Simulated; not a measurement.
# Li on the Zn site in ZnS: how the atoms around it move

Li on the Zn site in ZnS, a crystal with space group F4̄3m: charge state −1, in a supercell of 54 atoms. The atoms were relaxed with r²SCAN.

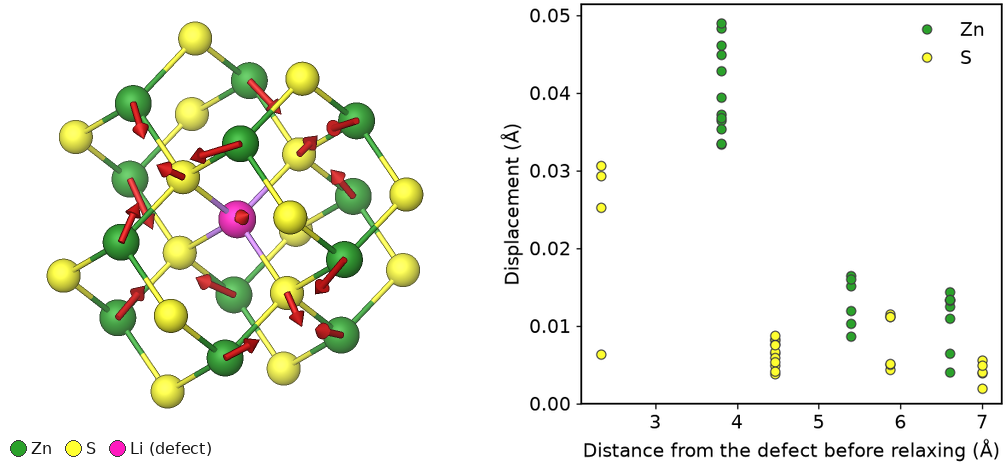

Left: the surroundings of the defect before relaxing, with arrows 31 times as long as the displacements. Right: how far each other atom moves.

The nearest neighbours of the Li atom are four S. Their distance from it grows from 2.33 to 2.36 Å on average. The largest displacement of another atom is 0.05 Å; beyond 5.7 Å, half the shortest distance between a defect and its periodic image, no atom moves by more than 0.02 Å.

Cost of the run (relaxation of atoms, r2SCAN, LiZn26S27, 54 atoms, charge -1, k-mesh 1×1×1, cutoff 500 eV): 1.8 min of wall time on 4 threads of Arm Neoverse V2, shared host.
